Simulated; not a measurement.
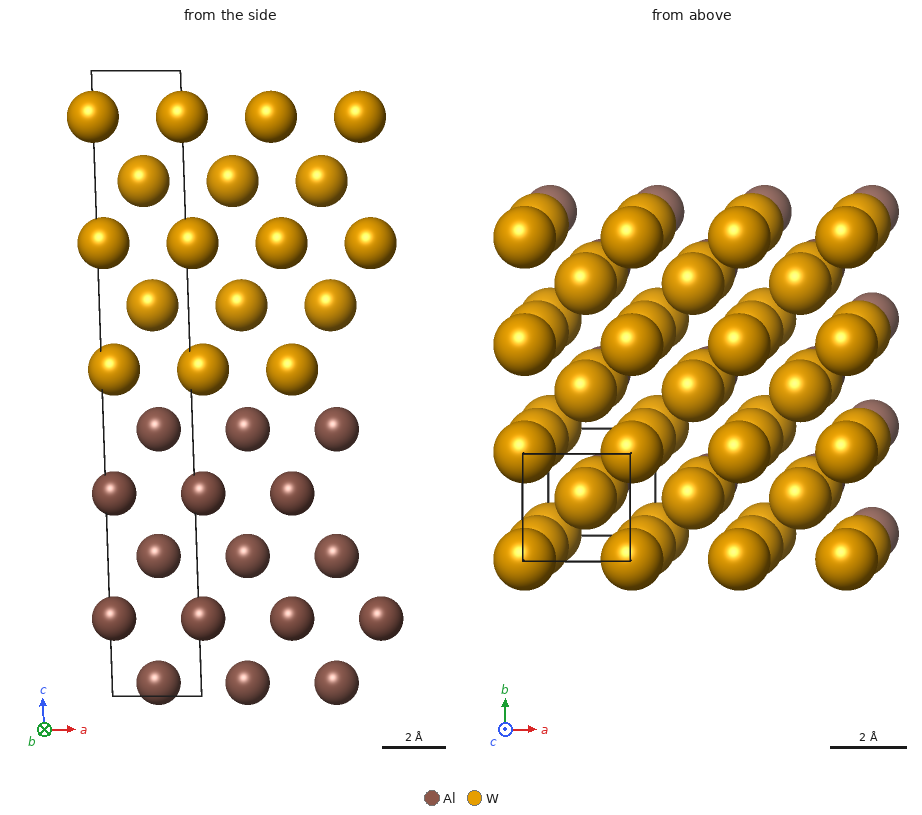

A spheres-only picture of a periodic stack of two materials, seen from the side and from above; the box is the simulation cell in a reduced setting, and 3×3 cells are drawn in the plane (a layer on the cell's face shows at both ends).

Name the layers and the planes on which they meet.

Answer. Al (1 0 0) (Fm-3m, 5 atoms) and W (1 0 0) (Fm-3m, 5 atoms).

Give the in-plane cell and the period of the stack.

Answer. The in-plane vectors are 2.86 and 2.86 Å long, those of Al, to which W is strained; the stack repeats after 20.1 Å.

The atoms and the stacking vector were relaxed with DFT PBE, scalar-relativistic, plane waves, PAW, the in-plane cell held. The two parents, named as they started, are listed structures, not always the stable forms, and thin layers can change their stacking on relaxation.

Run time: the PBE cell relaxation behind this (10 atoms in its input) took 2.6 min of wall time on one thread of Intel Xeon 6975P-C (Granite Rapids), with a peak memory of 0.82 GiB. The host was shared with other jobs. The program was a development build.
